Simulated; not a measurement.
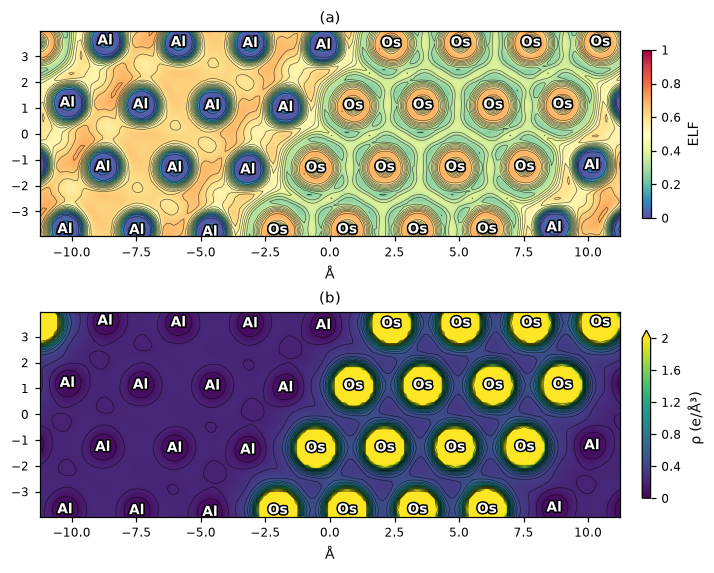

*AlOs (interface cell). (a) ELF; (b) valence electron density on the (11̄0) plane of the calculation cell.*

Computed pressure about −7 GPa in this cell; computed without spin polarisation.

Level of theory: DFT r2SCAN, scalar-relativistic, plane waves, PAW.

The density is the valence pseudo-density of a PAW calculation; it isn't the true density close to the nuclei.

Input

```
crystal:
  lattice:
    - [2.8227735407, 0.0, 0.0]
    - [-1.4113867703, 2.4445935954, 0.0]
    - [11.2993507248, 6.5236831826, 17.924392187]
  atoms:
    - { symbol: Al, position: [0.5177848175, 0.2588924087, 0.0278949487] }
    - { symbol: Al, position: [0.4981701949, 0.2490850975, 0.1564786641] }
    - { symbol: Al, position: [0.4785555724, 0.2392777862, 0.2850623796] }
    - { symbol: Al, position: [0.4589409499, 0.229470475, 0.413646095] }
    - { symbol: Os, position: [0.4589409499, 0.229470475, 0.538646095] }
    - { symbol: Os, position: [0.4785555724, 0.2392777862, 0.6600623796] }
    - { symbol: Os, position: [0.4981701949, 0.2490850975, 0.7814786641] }
    - { symbol: Os, position: [0.5177848175, 0.2588924087, 0.9028949487] }
basis:
  ecutwfc: 500
kpoints:
  mp_grid: { grid: [12, 12, 2] }
hamiltonian:
  xc: r2scan
scf:
  occupations: { method: gaussian, width: 0.1 }
output:
  forces: true
  stress: true
  eigenvalues: true
  populations: true
  write_density: true
  write_potential: true
  elf: true
  volumetric_format: npy
relax:
  adjacent_minimum: "off"
  f_tol: 0.02
  max_steps: 70
  cell: { fix: [a, b, gamma], stress_tol: 0.15 }
```

Command:

```sh
dft run input.yaml --threads 2 --pin off --max-ram 5120MiB --backend cpu --events-out ev --progress --plain --runs-dir out
```

The fields are those of the run's last geometry, not of the input's.

Question: What do the fields say about this system?

Answer: The section cuts through Al and Os sites. Al–Os (2.62 Å): ρ at the midpoint is about 0.39 e/Å³; the ELF is about 0.40 at the midpoint. Os–Os (2.69 Å): ρ is about 0.47 e/Å³ halfway; the ELF is about 0.40 at the midpoint. Al–Al (2.78 Å): the density is about 0.22 e/Å³ at the midpoint; the ELF peaks at about 0.65 between the atoms. Al–Al (2.82 Å): ρ is about 0.21 e/Å³ halfway; the ELF peaks at about 0.60 between the atoms. Os–Os (2.82 Å): ρ is about 0.39 e/Å³ halfway; the ELF is about 0.40 at the midpoint. Between the atoms the lowest density in this plane is 0.19 e/Å³. The features right at Os lie inside the PAW spheres, where the map follows smoothed inner orbitals and isn't to be read closely.

The r2SCAN cell relaxation behind this (8 atoms in its input) took 4.5 min of wall time on 2 threads of Arm Neoverse V1, with a peak memory of 1.1 GiB. The host was shared, and the program was a development build.
